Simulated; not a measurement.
## SnTe (F-43m): Grüneisen parameters

Aim: how the phonons of SnTe (F-43m) shift with volume, and the thermal expansion that follows.

Main program and level: unnamed code; DFT PBEsol, scalar-relativistic, plane waves, PAW; PAW set soft_1.

## Step 1: Starting point

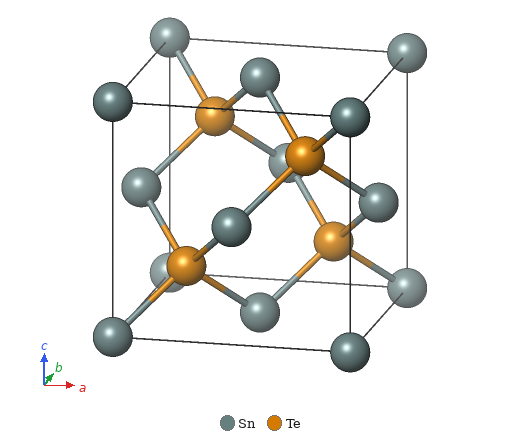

The cell as given, slightly off an axis (tin teal, tellurium orange). This picture shows the conventional cell, with its axes. Bonds to atoms that aren't drawn are left out. Some periodic images of atoms are drawn too.

## Step 2: Response at finite wavevector

The cell comes from relaxations at this level that are not shown. Stability and thermal properties need the whole zone. Linear response on a 4×4×4 q mesh gives force constants as far as a supercell of that size would.

File input.yaml:

```yaml
crystal:
  lattice:
    - [0.0, 3.5416960247, 3.5416960247]
    - [3.5416960247, 0.0, 3.5416960247]
    - [3.5416960247, 3.5416960247, 0.0]
  atoms:
    - { symbol: Sn, position: [0.0, 0.0, 0.0] }
    - { symbol: Te, position: [0.75, 0.75, 0.75] }
kpoints:
  mp_grid: { grid: [12, 12, 12] }
hamiltonian:
  xc: pbesol
  pseudopotentials: { kind: paw, paw: { folder: soft_1 }, xc_functional: pbe }
scf:
  occupations: { method: methfessel_paxton, width: 0.2 }
output:
  eigenvalues: true
phonons:
  method: dfpt
  qmesh: [4, 4, 4]
  temperatures: { t_max: 1000, t_step: 50 }
  qpath:
    path:
      - [[0.0, 0.0, 0.0], [-0.5, -0.5, 0.0], [-0.375, -0.375, 0.25]]
      - [[-0.375, 0.0, 0.375], [0.0, 0.0, 0.0], [0.0, 0.0, 0.5], [-0.5, -0.25, 0.25], [-0.5, -0.5, 0.0]]
    npoints: 10
```

Started as:

```bash
$ dft run input.yaml --threads 4 --pin off --max-ram 10240MiB --backend cpu --events-out ev --progress --plain --runs-dir out
```

Numbers of over 12 decimals in the logs are rounded to 6 here.

Log:

```text
Warning: phonons: the dynamical matrix that this run interpolates holds no multipole term above the dipole-dipole one, and a site of this crystal is no centre of inversion, so its interpolated transverse optical and acoustic branches and sound speeds can stay off near Gamma, and the density of states and the thermodynamics with them. What a run solves at a wave vector of phonons.qpoints, Gamma apart, where the deck admits one, is free of this, and under fd what a larger phonons.supercell samples
Engine: dft, x86_64-unknown-linux-gnu
Pseudopotentials: kind: paw
Pseudopotential: Sn, paw, valence charge 14, recommended cutoff 420 eV (normal), soft_1/Sn.paw
Pseudopotential: Te, paw, valence charge 16, recommended cutoff 420 eV (normal), soft_1/Te.paw
Functional definition: PBEsol
  exchange = pbesol_x
  correlation = pbesol_c
Crystal: 2 atoms, lattice volume = 88.851 Å³
Basis set: ecut = 420 eV, 1807 PW (Γ), exchange–correlation on 72×72×72 points (8 copies of the dense FFT grid, shifted against one another)
Bands: 19, of which v1, the nominal top of the filled ones, is band 15 counted from 1 (14 counted from 0)
Symmetry: 24 space group operations
k-points: 72 of 1728 (time reversal used)
Non-local potential: Sn, projectors of the file, l = 0: 2, l = 1: 2, l = 2: 2, l = 3: 1
Non-local potential: Te, projectors of the file, l = 0: 2, l = 1: 2, l = 2: 2, l = 3: 1
PAW form: soft (Blöchl's): semilocal exchange-correlation on the pseudo side does not see the compensation charge
PAW frozen core: Sn, regenerated for the run's functional, and the local potential with it (the file was generated under x = pbe(κ = 0.804, μ = 0.219515), c = pbe(β = 0.066725))
PAW frozen core: Te, regenerated for the run's functional, and the local potential with it (the file was generated under x = pbe(κ = 0.804, μ = 0.219515), c = pbe(β = 0.066725))
PAW one-centre angular grid: Sn, 590 points (default); XC on 64 Gauss nodes
PAW one-centre angular grid: Te, 590 points (default); XC on 64 Gauss nodes
Initial density: superposition of atomic densities (chi_scale 0.1, normalization cell, long waves kept (reshape's long-wave potential 0.00 eV rms))
Initial wavefunctions: pseudopotential atomic-orbital guess
Functional: x = pbesol(κ = 0.804, μ = 0.123457), c = pbesol(β = 0.046)
SCF iter   1: F=—  HF=-12851.340331 eV  |F-HF|=—  |Δ(HF+E_count)|=         —  Δρ=1.17e-2  dr2=2.21e-1  ethr=3.10e-3  ⟨swp⟩=6.8  Hψ=7310  notcnv=0
preconditioner: auto → Kerker (q_TF=auto, 2.277 Å⁻¹)  [metal: Δε(μ)=0.160 eV  Ē_g=8.044 eV  σ=0.200 eV  W_gap=0.49  n_scr=14 (ndim 8)  ℏωp=12.5 eV  f_vac=0.139  D(μ)=0.20/eV (n_scr^D=0)]
SCF iter   2: F=—  HF=-12851.312498 eV  |F-HF|=—  |Δ(HF+E_count)|=   2.78e-2  S|Δr|=    0.00e0  Δρ=7.86e-3  dr2=1.07e-1  ethr=7.36e-4  ⟨swp⟩=1.0  Hψ=1944  notcnv=0
SCF iter   3: F=—  HF=-12851.288902 eV  |F-HF|=—  |Δ(HF+E_count)|=   2.36e-2  S|Δr|=    0.00e0  Δρ=1.68e-3  dr2=5.69e-3  ethr=3.57e-4  ⟨swp⟩=2.0  Hψ=1521  notcnv=0
SCF iter   4: F=—  HF=-12851.291608 eV  |F-HF|=—  |Δ(HF+E_count)|=   2.71e-3  S|Δr|=    0.00e0  Δρ=9.42e-4  dr2=1.55e-3  ethr=1.90e-5  ⟨swp⟩=2.0  Hψ=2088  notcnv=0
SCF iter   5: F=—  HF=-12851.292505 eV  |F-HF|=—  |Δ(HF+E_count)|=   8.97e-4  S|Δr|=    0.00e0  Δρ=4.09e-4  dr2=4.07e-4  ethr=5.18e-6  ⟨swp⟩=2.0  Hψ=2028  notcnv=0
SCF iter   6: F=—  HF=-12851.293196 eV  |F-HF|=—  |Δ(HF+E_count)|=   6.91e-4  S|Δr|=    0.00e0  Δρ=1.49e-4  dr2=2.55e-5  ethr=1.36e-6  ⟨swp⟩=2.0  Hψ=1745  notcnv=0
SCF iter   7: F=—  HF=-12851.293285 eV  |F-HF|=—  |Δ(HF+E_count)|=   8.93e-5  S|Δr|=    0.00e0  Δρ=3.30e-5  dr2=1.79e-6  ethr=8.52e-8  ⟨swp⟩=2.0  Hψ=2109  notcnv=0
SCF iter   8: F=—  HF=-12851.293288 eV  |F-HF|=—  |Δ(HF+E_count)|=   2.24e-6  S|Δr|=    0.00e0  Δρ=1.38e-5  dr2=4.48e-7  ethr=5.97e-9  ⟨swp⟩=3.0  Hψ=2532  notcnv=0
SCF iter   9: F=—  HF=-12851.293289 eV  |F-HF|=—  |Δ(HF+E_count)|=   1.12e-6  S|Δr|=    0.00e0  Δρ=6.52e-6  dr2=1.01e-7  ethr=1.49e-9  ⟨swp⟩=2.4  Hψ=2024  notcnv=0
SCF iter  10: F=—  HF=-12851.293289 eV  |F-HF|=—  |Δ(HF+E_count)|=   8.21e-8  S|Δr|=    0.00e0  Δρ=2.93e-6  dr2=1.34e-8  ethr=3.36e-10  ⟨swp⟩=2.5  Hψ=2252  notcnv=0
SCF iter  11: F=—  HF=-12851.293289 eV  |F-HF|=—  |Δ(HF+E_count)|=   3.46e-8  S|Δr|=    0.00e0  Δρ=7.40e-7  dr2=5.49e-10  ethr=4.47e-11  ⟨swp⟩=2.0  Hψ=1755  notcnv=0
SCF iter  12: F=—  HF=-12851.293289 eV  |F-HF|=—  |Δ(HF+E_count)|=   3.03e-9  S|Δr|=    0.00e0  Δρ=1.40e-7  dr2=1.50e-11  ethr=1.83e-12  ⟨swp⟩=2.1  Hψ=1937  notcnv=0
SCF iter  13: F=-12851.293289 eV  HF=-12851.293289 eV  |F-HF|=0.00e0  |Δ(HF+E_count)|=  1.07e-10  S|Δr|=    0.00e0  Δρ=3.52e-8  dr2=9.24e-13  ethr=1.00e-12  ⟨swp⟩=8.1  Hψ=7294  notcnv=0
SCF 1 converged in 13 iterations: F = -12851.293289 eV  dr2 = 9.24e-13
  greatest PAW one-centre occupation: 0.998 electrons in one spin orbital (limit 2), on the Te atom at site 1 (counted from 0), in its partial waves of l = 2
Initial density: read from a saved state, or passed on in memory by an earlier SCF of this step, an earlier step, the calling program or the single point that the run made first
iter 1 solved again at ethr=2.70e-7 eV; its pass at ethr=3.10e-3 eV (dr2=8.11e-5 eV) is discarded
SCF iter   1: F=—  HF=-12851.293289 eV  |F-HF|=—  |Δ(HF+E_count)|=         —  Δρ=1.04e-6  dr2=6.84e-10  ethr=2.70e-7  ⟨swp⟩=3.4  Hψ=11417  notcnv=0
eigensolver tolerance schedule: the retry pair's looser diagonalisation over-reported the residual by 118519.96 of it (diagonalisation noise at an unbounded share of the residual, at the tolerance the schedule requests for it); recorded, not acted on — ethr = c·dr2/N_el stays at c = 1.0e-1
preconditioner: auto → none  [metal: Δε(μ)=0.094 eV  Ē_g=7.946 eV  σ=0.200 eV  W_gap=0.37  n_scr=14 (ndim 8)  ℏωp=12.5 eV  f_vac=0.182  D(μ)=0.42/eV (n_scr^D=0)]
SCF iter   2: F=—  HF=-12851.293289 eV  |F-HF|=—  |Δ(HF+E_count)|=   2.03e-7  S|Δr|=    0.00e0  Δρ=8.64e-7  dr2=6.26e-10  ethr=2.28e-12  ⟨swp⟩=4.0  Hψ=4294  notcnv=0
SCF iter   3: F=—  HF=-12851.293289 eV  |F-HF|=—  |Δ(HF+E_count)|=  3.49e-10  S|Δr|=    0.00e0  Δρ=4.55e-7  dr2=1.42e-10  ethr=2.09e-12  ⟨swp⟩=2.4  Hψ=2471  notcnv=0
SCF iter   4: F=—  HF=-12851.293289 eV  |F-HF|=—  |Δ(HF+E_count)|=  6.91e-11  S|Δr|=    0.00e0  Δρ=2.93e-7  dr2=5.71e-11  ethr=1.00e-12  ⟨swp⟩=1.0  Hψ=1368  notcnv=0
SCF iter   5: F=—  HF=-12851.293289 eV  |F-HF|=—  |Δ(HF+E_count)|=  3.27e-11  S|Δr|=    0.00e0  Δρ=1.77e-7  dr2=1.99e-11  ethr=1.00e-12  ⟨swp⟩=1.0  Hψ=1368  notcnv=0
SCF iter   6: F=-12851.293289 eV  HF=-12851.293289 eV  |F-HF|=1.09e-11  |Δ(HF+E_count)|=  3.64e-12  S|Δr|=    0.00e0  Δρ=1.04e-7  dr2=6.72e-12  ethr=1.00e-12  ⟨swp⟩=3.9  Hψ=4131  notcnv=0
SCF 2 converged in 6 iterations: F = -12851.293289 eV  dr2 = 6.72e-12
phonons: the bands overlap, so this run is a metal and interpolates without the dipole-dipole term. If the crystal is really an insulator or semiconductor, its LO-TO splitting is missing
NSCF: frozen V_eff on 72 k-points
WARN: eigensolver did not converge in 28 slots of this pass, the one above among them; of largest residual over every band (k=15): 1 band(s) unlocked (lowest unlocked band 18, counted from 0; max residual 5.39e-4 eV among the unlocked bands, 5.39e-4 eV over every band); of lowest unlocked band (k=4): band 18
NSCF: frozen V_eff on 163 k-points
DFPT response loops at q = (0, 0, 0) (fractional): preconditioner auto → none (partly filled bands, converged f_vac=0.182); β = 0.50; Broyden in place of MSR1
NSCF: frozen V_eff on 1872 k-points
DFPT response loops at q = (0, 0, 0.25) (fractional): mixed as the last ones told, above
NSCF: frozen V_eff on 952 k-points
DFPT response loops at q = (0, 0, -0.5) (fractional): mixed as the last ones told, above
NSCF: frozen V_eff on 1020 k-points
DFPT response loops at q = (0, 0.25, 0.25) (fractional): mixed as the last ones told, above
NSCF: frozen V_eff on 3456 k-points
DFPT response loops at q = (0, 0.25, -0.5) (fractional): mixed as the last ones told, above
NSCF: frozen V_eff on 1872 k-points
DFPT response loops at q = (0, 0.25, -0.25) (fractional): mixed as the last ones told, above
NSCF: frozen V_eff on 560 k-points
DFPT response loops at q = (0, -0.5, -0.5) (fractional): mixed as the last ones told, above
NSCF: frozen V_eff on 1020 k-points
DFPT response loops at q = (0.25, -0.5, -0.25) (fractional): mixed as the last ones told, above
SCF converged after 13 iterations
Stability not checked: this state was not tested for a lower state beside it, because cold or Methfessel-Paxton smearing, or corrected tetrahedra, fill the levels in a way that the test cannot read (fill_not_monotonic; see scf.lower_state_search)
Free energy (F): -12851.293289 eV
Harris-Foulkes:  -12851.293289 eV  (|F-HF|=0.00e0)
Internal energy: -12851.294295 eV  (E = F + TS)
E sigma→0 (E₀):  -12851.293541 eV
Entropy (-TS):   0.001006 eV (0.503 meV/atom)
Fermi energy:    5.502435 eV
--- Per-component energies (eV) ---
  E_band       = -470.804284
  E_kinetic    = 338.232066
  E_local      = -3475.636064  (includes V_loc(G=0)·N_el)
  E_nonlocal   = 215.512176
  E_hartree    = 1674.454670
  E_xc         = -245.267321
  E_vxc        = -180.741757  (∫ρ·V_xc dr)
  E_paw        = -8887.655921  (= ΣΔE_a)
  E_vpaw       = -717.080414  (= ΣTr[D̂ρ^β])
  E_aug_tail   = 0.000374  (compensation charges beyond the density's cutoff)
  E_ewald      = -2471.593926
  E_core_change = 0.659651  (= ΣΔE_core)
  E_smearing   = 0.001006  (= −TS)
  E_closure    = 0.000000  (closes the sum)
  Σ components = -12851.293289   (vs F -12851.293289, Δ=0.00e0)
--- Band table (eV; the first three rows and the last of 72) ---
  k-point 0: bands = [... 11 lower, 0.4236, 3.4150, 3.4150, 3.4150, 6.4332, 6.4332, 6.4332, 9.4417]
  k-point 1: bands = [... 11 lower, 0.2390, 3.3644, 3.3644, 3.4805, 6.4767, 6.5163, 6.5163, 9.6924]
  k-point 2: bands = [... 11 lower, -0.2078, 3.2384, 3.2384, 3.5609, 6.7137, 6.7236, 6.7236, 10.2786]
  k-point 71: bands = [... 11 lower, -2.0572, 1.8257, 1.9215, 5.5871, 6.8575, 7.6497, 8.5970, 10.8416]
--- Phonons (Γ-DFPT): 2 representative perturbations + reference (Σ response iterations 6) ---
  ASR residual: 4.931e-5 → 0.000e0 eV/Å²; symmetrization residual: 2.587e-5 eV/Å²
  ASR residual per site (eV/Å²): 4.93e-5 2.55e-5
  Γ frequencies (cm⁻¹): 0.00 0.00 0.00 108.38 108.38 108.38
--- Phonons (arbitrary-q DFPT): 8 irreducible q on the 4×4×4 mesh ---
  q = [0.0000, 0.0000, 0.0000] (star 1, of the zone-centre solve; hermiticity 1.95e-5, symmetrization 1.38e-11): -0.00 -0.00 0.00 108.38 108.38 108.38
  q = [0.0000, 0.0000, 0.2500] (star 8, 2 solved perturbations on 936 of 1728 k-point pairs; hermiticity 9.84e-6, symmetrization 7.88e-12): -15.30 -15.30 33.68 106.62 106.62 118.69
  q = [0.0000, 0.0000, -0.5000] (star 4, 2 solved perturbations on 476 of 1728 k-point pairs; hermiticity 4.20e-6, symmetrization 6.20e-12): -14.69 -14.69 60.33 105.47 105.47 116.39
  q = [0.0000, 0.2500, 0.2500] (star 6, 4 solved perturbations in 1608 linear systems a pass and spin channel, the states on 510 of 1728 k-point pairs; hermiticity 1.43e-5, symmetrization 2.29e-12): -34.68 -34.68 53.75 97.67 97.67 116.30
  q = [0.0000, 0.2500, -0.5000] (star 24, 4 solved perturbations in 5328 linear systems a pass and spin channel, the states on 1728 of 1728 k-point pairs; hermiticity 8.34e-6, symmetrization 6.85e-12): -25.90 -25.65 74.63 94.08 94.79 110.19
  q = [0.0000, 0.2500, -0.2500] (star 12, 4 solved perturbations in 2892 linear systems a pass and spin channel, the states on 936 of 1728 k-point pairs; hermiticity 1.89e-5, symmetrization 1.07e-11): -33.22 -14.71 60.86 98.77 102.70 111.70
  q = [0.0000, -0.5000, -0.5000] (star 3, 4 solved perturbations in 886 linear systems a pass and spin channel, the states on 280 of 1728 k-point pairs; hermiticity 5.76e-6, symmetrization 3.66e-12): -36.09 -36.09 79.35 79.35 88.64 90.47
  q = [0.2500, -0.5000, -0.2500] (star 6, 4 solved perturbations in 1544 linear systems a pass and spin channel, the states on 510 of 1728 k-point pairs; hermiticity 3.69e-6, symmetrization 7.21e-12): -35.58 -8.29 83.35 88.86 91.38 101.37
  sum rule: each row above includes the acoustic sum rule's correction from the zone centre's row sums; it moved no ω² by more than (0.34 cm⁻¹)²
  mesh force constants: q→R imaginary residual 4.57e-18; ASR residual 4.931e-5 → 0.000e0 eV/Å²; symmetrization residual 8.882e-16 eV/Å²
  interpolated dispersion: 62 rows × 6 modes
  density of states and harmonic sums: on the 16×16×16 q-mesh, interpolated from the force constants of a 4×4×4 supercell (no non-analytic term)
  largest difference from the sums on the solved wave vectors: F 4.28e-3 eV, S 5.61e-6 and C_V 1.33e-6 eV/K
  zero-point energy: 0.022943 eV/cell   skipped modes (ω ≤ 0): 291, of them read as no rigid motion or as one in doubt: 288 (2.000e0 modes/cell left out, lowest -37.22 cm⁻¹)   left out of the sums: 3.33e-1 of the cell's modes: C_V's classical limit lies that fraction below 3 k_B per atom; for a crystal, a wire or a layer, F and S can be off by more, and a phonons.interpolated_qmesh denser along its periods is the remedy for the sampling
```

It took 7.4 min on 4 threads of Intel Xeon 6975P-C (Granite Rapids), shared host; peak memory 6 GiB.

This step gave:

```yaml
volume_per_atom: 44.43 Å³
gap_on_the_k_mesh: 0 eV
sum_rule_residual_before_enforcement: 4.93e-5 eV/Å²
lowest_frequency_on_the_path: -37.36 cm⁻¹
point_group: -43m
highest_frequency_on_the_path_or_at_a_solved_wavevector: 119.6 cm⁻¹
highest_optical_mode_at_the_zone_centre_no_lo_to_term: 108.4 cm⁻¹
lowest_optical_zone_centre_mode: 108.4 cm⁻¹
lowest_mode_on_the_q_mesh_acoustic_modes_at_gamma_apart: -36.09 cm⁻¹
```

Frequencies (cm⁻¹) solved at each irreducible wavevector; negative means imaginary. Frequencies by wavevector, by row:

| q in reciprocal lattice units | star | mode 1 | mode 2 | mode 3 | mode 4 | mode 5 | mode 6 |
| --- | --- | --- | --- | --- | --- | --- | --- |
| 0 0 0 | 1 | 0 | 0 | 0 | 108.4 | 108.4 | 108.4 |
| 0 0 0.25 | 8 | -15.3 | -15.3 | 33.7 | 106.6 | 106.6 | 118.7 |
| 0 0 -0.5 | 4 | -14.7 | -14.7 | 60.3 | 105.5 | 105.5 | 116.4 |
| 0 0.25 0.25 | 6 | -34.7 | -34.7 | 53.8 | 97.7 | 97.7 | 116.3 |
| 0 0.25 -0.5 | 24 | -25.9 | -25.6 | 74.6 | 94.1 | 94.8 | 110.2 |
| 0 0.25 -0.25 | 12 | -33.2 | -14.7 | 60.9 | 98.8 | 102.7 | 111.7 |
| 0 -0.5 -0.5 | 3 | -36.1 | -36.1 | 79.3 | 79.3 | 88.6 | 90.5 |
| 0.25 -0.5 -0.25 | 6 | -35.6 | -8.3 | 83.3 | 88.9 | 91.4 | 101.4 |

Symmetry leaves 8 wavevectors to solve. The lowest mode among them, the acoustic zeros apart, lies at q = (0, -0.5, -0.5) and is imaginary, 36.1i cm⁻¹, so the energy falls along it.

## Step 3: Relaxing at another volume, volume ratio 0.97

The volume is scaled by 0.97 and held; symmetry leaves nothing to relax, so this is a single point. The modes can then be followed against volume.

input.yaml, the sections that differ from step 2:

```yaml
crystal:
  lattice:
    - [0.0, 3.5059188713, 3.5059188713]
    - [3.5059188713, 0.0, 3.5059188713]
    - [3.5059188713, 3.5059188713, 0.0]
  atoms:
    - { symbol: Sn, position: [0.0, 0.0, 0.0] }
    - { symbol: Te, position: [0.75, 0.75, 0.75] }
output:
  forces: true
  stress: true
  eigenvalues: true
# kpoints, hamiltonian, scf: as in step 2
# phonons: removed
```

Log:

```text
[...]
Crystal: 2 atoms, lattice volume = 86.186 Å³
Basis set: ecut = 420 eV, 1687 PW (Γ), exchange–correlation on 72×72×72 points (8 copies of the dense FFT grid, shifted against one another)
Bands: 19, of which v1, the nominal top of the filled ones, is band 15 counted from 1 (14 counted from 0)
Symmetry: 24 space group operations
[...]
k-points: 72 of 1728 (time reversal used)
[...]
P = ⅓ Tr σ = 0.8387 GPa (8.387 kbar)
--- Band table (eV; the first three rows and the last of 72) ---
  k-point 0: bands = [... 11 lower, 0.8503, 3.6745, 3.6745, 3.6745, 6.7441, 6.7441, 6.7441, 9.7654]
  k-point 1: bands = [... 11 lower, 0.6425, 3.6216, 3.6216, 3.7554, 6.7904, 6.8307, 6.8307, 10.0247]
  k-point 2: bands = [... 11 lower, 0.1499, 3.4901, 3.4901, 3.8567, 7.0432, 7.0455, 7.0455, 10.6269]
  k-point 71: bands = [... 11 lower, -1.8235, 2.0156, 2.1149, 5.9657, 7.2276, 7.9622, 8.9371, 11.2506]
[key lines of the parts left out:]
SCF converged after 9 iterations
Free energy (F): -12851.286414 eV
Fermi energy:    5.828342 eV
```

Run time: 3 s. Hardware: 4 threads; peak memory 0.51 GiB; 8.6 s of CPU time.

This step gave:

- pressure: 0.8387 GPa
- volume per atom: 43.09 Å³

The run ends at a pressure of 0.84 GPa.

(Part 1 of 2 ends here.)

[Logs are printed without paths, hosts, clocks, repeated set-up lines and the standing remarks that a program may print on its own settings, such as how far it seeks lower states.]

[Hosts, paths, dates, database ids (printed as entryN), source tags and the programs' standing remarks are cut or masked in the printed files.]
